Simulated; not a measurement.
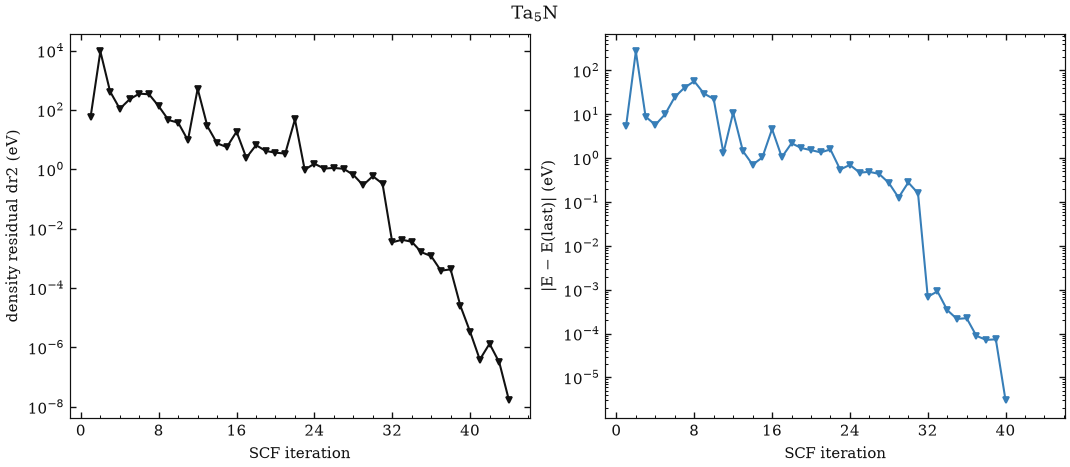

The plot shows the SCF iterations of a calculation: density residual dr2, distance of the Harris–Foulkes energy from its last value. Energy differences below 3 × 10⁻⁶ eV aren't drawn.

Ta5N (slab, 6 atoms in the cell), run with an electronic-structure code.

```
crystal:
  lattice:
    - [3.2805195246, 0.0, 0.0]
    - [0.0, 3.2805195246, 0.0]
    - [0.0, 0.0, 25.5610390493]
  atoms:
    - { symbol: Ta, position: [0.5, 0.5, 0.3325373427] }
    - { symbol: Ta, position: [0.0, 0.0, 0.3967076512] }
    - { symbol: Ta, position: [0.5, 0.5, 0.46072678] }
    - { symbol: Ta, position: [0.0, 0.0, 0.5226312854] }
    - { symbol: Ta, position: [0.5, 0.5, 0.595588068] }
    - { symbol: "N", position: [0.0, 0.5, 0.6335587623] }
basis:
  ecutwfc: 420
kpoints:
  mp_grid: { grid: [9, 9, 1] }
hamiltonian:
  xc: pbesol
  hubbard: { sites: [{ species: Ta, l: d, u_eff: 4.0 }], double_counting: fll }
scf:
  occupations: { method: gaussian, width: 0.1 }
  mixing: { preconditioner: local_kerker }
output:
  forces: true
  eigenvalues: true
efield:
  axis: 3
  dipole_correction: true
  ramp_width: 0.04
```

Command:
```bash
dft run input.yaml --threads 1 --pin off --max-ram 2560MiB --backend cpu --events-out ev --progress --plain --runs-dir out
```

Q: Was self-consistency reached?

A: Converged, in 44 iterations. The residual falls unevenly and jumps up by a factor of two or more 8 times on the way down, most sharply at step 2 (by a factor of about 200).

Time and hardware: the run behind this (6 atoms in its input) took 2 min of wall time on one thread of Arm Neoverse V2, with a peak memory of 0.67 GiB. The host was shared, so the time is rough. The program was a development build.
